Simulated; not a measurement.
# Formation energy of V_O in SrO

An O vacancy (V_O) in SrO (Fm3̄m), in a supercell of 54 atoms. The energies are HSE06 results of an electronic-structure code. Zero on the horizontal axis is the valence edge.

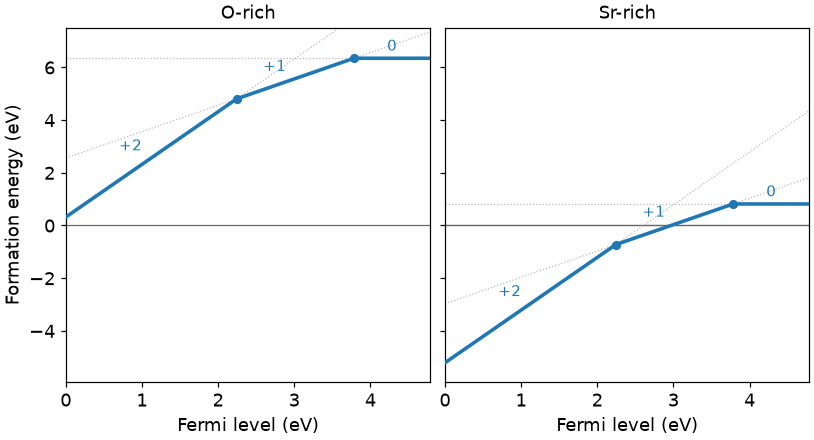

From the valence edge to the conduction edge the lowest charge state goes +2 → +1 → 0. The transition levels are ε(+2/+1) = 2.24 eV and ε(+1/0) = 3.78 eV above the valence edge. Going from O-rich to Sr-rich conditions lowers all formation energies by 5.53 eV and leaves the transition levels where they are. Dotted lines continue the other charge states. Under Sr-rich conditions the energy falls below zero for some positions of the Fermi level, where the crystal would take up the defect by itself. Each limit is set by that element alone; where another compound of these elements is stable, the true range is narrower. Charge states from +2 to −1 were run. In charge state −1 carriers would sit in a band of the host, so it is left out. Charged states carry corrections for the periodic images and the potential's zero, of up to 0.36 eV. The gap is 4.79 eV in HSE06.

Values given without a source come from calculations.

Wall times in the study that this comes from, which may hold more runs than are used here, all on 4 threads of Arm Neoverse V1, shared host:

| run | level | formula | atoms | charge | k-mesh | cutoff | wall time |
| --- | --- | --- | --- | --- | --- | --- | --- |
| relaxation of atoms | HSE06, spin-polarised | Sr27O26 | 53 | -1 | 1×1×1 | 420 eV | 13 min |
| relaxation of atoms | HSE06 | Sr27O26 | 53 | 0 | 1×1×1 | 420 eV | 4.3 min |
| relaxation of atoms | HSE06, spin-polarised | Sr27O26 | 53 | +1 | 1×1×1 | 420 eV | 8.3 min |
| relaxation of atoms | HSE06 | Sr27O26 | 53 | +2 | 1×1×1 | 420 eV | 4.2 min |
| SCF and fields at the nuclei, from a saved state | HSE06, spin-polarised | Sr27O26 | 53 | -1 | 1×1×1 | 420 eV | 18 min |
| SCF, from a saved state | HSE06 | Sr27O26 | 53 | 0 | 1×1×1 | 420 eV | 4.4 min |
| SCF and fields at the nuclei, from a saved state | HSE06, spin-polarised | Sr27O26 | 53 | +1 | 1×1×1 | 420 eV | 11 min |
| SCF, from a saved state | HSE06 | Sr27O26 | 53 | +2 | 1×1×1 | 420 eV | 4.7 min |
| SCF and bands | HSE06 | SrO | 2 | 0 | 3×3×3 | 420 eV | 6.5 min |
| place-levels (post-processing) | HSE06 | Sr27O26 | 53 | 0 | – | – | 0.24 s |

Each time is that of one step. Some steps read the files of earlier runs, which need not all be listed here.
